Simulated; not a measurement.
## Single-point calculation of CH3Si2

- system: CH3Si2, multiplicity 2, SMILES C[Si]#[Si]
- method: UHF-CCSD(T), frozen core/def2-TZVPP

The geometry is a minimum found at another level. The geometry comes from this level: PBE0-D4/def2-TZVP.

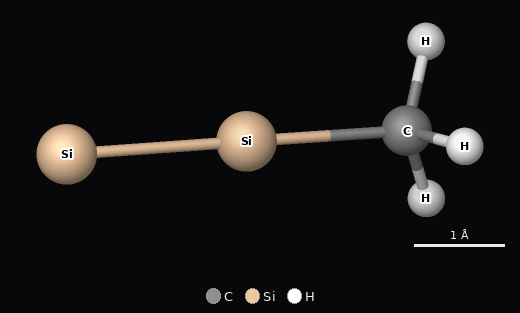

Figure 1. The structure as given in the input (ball-and-stick view, seen at a tilt).

Input:
```yaml
crystal:
  periodic: [false, false, false]
  atoms:
    - {symbol: C, position_ang: [-0.505802, 0.517903, -0.321826]}
    - {symbol: Si, position_ang: [0.661509, -0.740984, 0.431516]}
    - {symbol: Si, position_ang: [2.024781, -2.123245, 1.297950]}
    - {symbol: H, position_ang: [-0.016888, 1.496313, -0.298024]}
    - {symbol: H, position_ang: [-1.432812, 0.580925, 0.250751]}
    - {symbol: H, position_ang: [-0.730798, 0.269088, -1.360367]}
basis:
  gaussian: {orbitals: def2-TZVPP}
magnetization: {spin_polarized: true, initial_magnetization: 1}
correlation: {method: ccsd_t}
scf: {omitted_lower_state_checks: [cluster_reference]}
```

Launched with:
```bash
dft run in.yaml --threads 2 --pin off --events-out ev --progress --plain --max-ram 4352MiB
```

Log:
```
Functional definition: HF
  name "HF"
  cite "Fock, Z. Phys. 61, 126 (1930) doi:10.1007/BF01340294"
  parent pbe
  exchange = exact_x
  correlation = 0
these checks for a lower state are left out or cut short: cluster_reference
906 factors; integrals over basis functions are off by at most 1.0e-3 eV
mean field evaluation 1: about -16798.2350 eV, gradient 1.7e1 eV
mean field evaluation 2: about -16798.2405 eV, gradient 1.7e1 eV
mean field evaluation 4: about -16800.0576 eV, gradient 2.3e0 eV
mean field evaluation 8: about -16800.1431 eV, gradient 2.0e-1 eV
mean field evaluation 16: about -16800.2209 eV, gradient 9.3e-2 eV
mean field evaluation 32: about -16800.2220 eV, gradient 3.5e-9 eV
mean field evaluation 64: about -16800.1778 eV, gradient 7.6e-1 eV
mean field evaluation 96: about -16800.2177 eV, gradient 2.5e-2 eV
mean field evaluation 128: about -16800.2209 eV, gradient 2.4e-1 eV
mean field -16800.22197089 eV, -617.3967698308 hartree, gradient 4.3e-9 eV, S^2 1.107432; 9 other end points of the search recorded, 0 dependent functions left out
11 core orbitals not correlated: weight in the atoms' cores, before any rotation towards them, 1.000 or more for the frozen orbitals, at most 0.000 for the correlated occupied ones
reference -16800.22197089 eV, -617.3967698308 hartree; 8, 7 occupied and 138, 139 virtual orbitals, 906 factors
second order -9.73874637 eV of doubles, -0.00000000 eV of singles
cycle   1  -10.44248463 eV  change   -7.0e-1 eV  update   1.1e-1
cycle   2  -10.86668419 eV  change   -4.2e-1 eV  update   5.4e-2
cycle   3  -10.99582913 eV  change   -1.3e-1 eV  update   4.0e-2
cycle   4  -11.04508365 eV  change   -4.9e-2 eV  update   2.7e-2
cycle   5  -11.06913862 eV  change   -2.4e-2 eV  update   1.3e-2
cycle   6  -11.07669221 eV  change   -7.6e-3 eV  update   4.8e-3
cycle   7  -11.07801732 eV  change   -1.3e-3 eV  update   1.5e-3
cycle   8  -11.07869593 eV  change   -6.8e-4 eV  update   7.4e-4
cycle   9  -11.07847034 eV  change    2.3e-4 eV  update   3.6e-4
cycle  10  -11.07839660 eV  change    7.4e-5 eV  update   1.5e-4
cycle  11  -11.07849478 eV  change   -9.8e-5 eV  update   6.5e-5
cycle  12  -11.07850353 eV  change   -8.8e-6 eV  update   3.1e-5
cycle  13  -11.07850817 eV  change   -4.6e-6 eV  update   1.5e-5
```

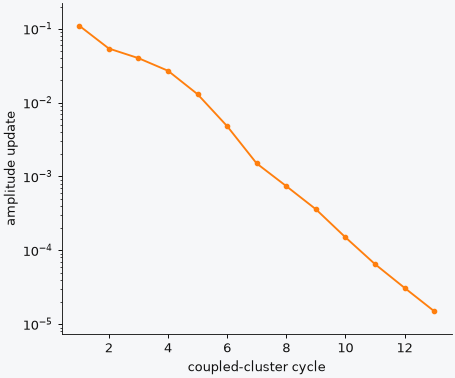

Figure 2. Convergence of the coupled-cluster equations: amplitude update against the coupled-cluster cycle. The residual falls at every step.

```
perturbative correction -0.61891964 eV, -0.0227448771 hartree
Total energy: -16811.91939870 eV, -617.8266423740 hartree
Checks for a lower state left out: cluster_reference
```

Results in brief:

- outcome: converged
- total energy: −16811.9194 eV
- mean-field energy: −16800.2220 eV
- CCSD correlation: −11.0785 eV
- (T) correction: −0.6189 eV
- T1 diagnostic: 0.059
- ⟨S²⟩: 1.107
- SCF solution under orbital rotations: stable
- hardware: 2 threads of Arm Neoverse N1, 40 GiB of memory available, shared host
- wall time: 1.9 min (CPU time 3.7 min)
- peak memory: 2.3 GiB

⟨S²⟩ is 1.11 against 0.75 for a pure state: the solution is spin-contaminated.
